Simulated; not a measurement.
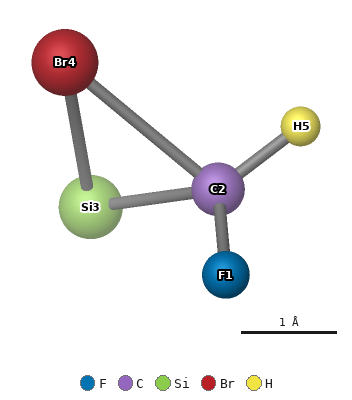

**Figure 1.** The input geometry (ball-and-stick view, seen at a tilt; atoms are numbered from 1 in the order of the input).

CHBrFSi (charge +1): single-point calculation

- system: CHBrFSi, charge +1
- method: RKS PBE-D4/def2-TZVPP

The geometry is a minimum found at another level. The geometry comes from this level: PBE0-D4/def2-TZVP.

**Input**
```yaml
crystal:
  periodic: [false, false, false]
  atoms:
    - {symbol: F, position_ang: [0.340079, 0.006977, 1.484940]}
    - {symbol: C, position_ang: [0.266835, 0.278549, 0.211596]}
    - {symbol: Si, position_ang: [0.728895, -1.080628, -1.068858]}
    - {symbol: Br, position_ang: [-1.495773, -0.551992, -0.638350]}
    - {symbol: H, position_ang: [0.159964, 1.347094, 0.010672]}
basis:
  gaussian: {orbitals: def2-TZVPP}
total_charge: 1
hamiltonian: {xc: pbe, dispersion: d4}
```

Command:
```bash
dft run in.yaml --threads 2 --pin off --events-out ev --progress --plain --max-ram 4352MiB
```

**Log**
```
Functional definition: PBE
  name "PBE"
  cite "Perdew, Burke & Ernzerhof, Phys. Rev. Lett. 77, 3865 (1996) doi:10.1103/PhysRevLett.77.3865"
  parent pbe
  parameter kappa = 0.804
  parameter beta = 0.06672455060314922
  exchange = pbe_x(kappa = kappa, mu = beta*pi^2/3)
  correlation = pbe_c(beta = beta)
1059 factors; their error is unknown
mean field evaluation 1: about -81650.5187 eV, gradient 9.1e1 eV
mean field evaluation 2: about -81369.1294 eV, gradient 2.7e2 eV
mean field evaluation 4: about -81664.1331 eV, gradient 4.2e1 eV
mean field evaluation 8: about -81668.1840 eV, gradient 5.9e-1 eV
mean field evaluation 16: about -81668.1381 eV, gradient 1.4e-3 eV
mean field -81668.13809649 eV, -3001.2487183939 hartree, gradient 7.5e-5 eV, S^2 0.000000; 0 other end points of the search recorded, 0 dependent functions left out
reference -81668.13812780 eV, -3001.2487195445 hartree; 32, 32 occupied and 134, 134 virtual orbitals, 1059 factors
Total energy: -81668.26321031 eV, -3001.2533162419 hartree
```

**Results in brief**

| quantity | value |
| --- | --- |
| outcome | converged |
| total energy | −81668.2632 eV |
| mean-field energy | −81668.1381 eV |
| dispersion energy | −0.1251 eV |
| SCF solution under orbital rotations | stable |
| hardware | 2 threads of Intel Xeon, 15 GiB of memory available, shared host |
| wall time | 1.3 s (CPU time 2.4 s) |
| peak memory | 0.21 GiB |
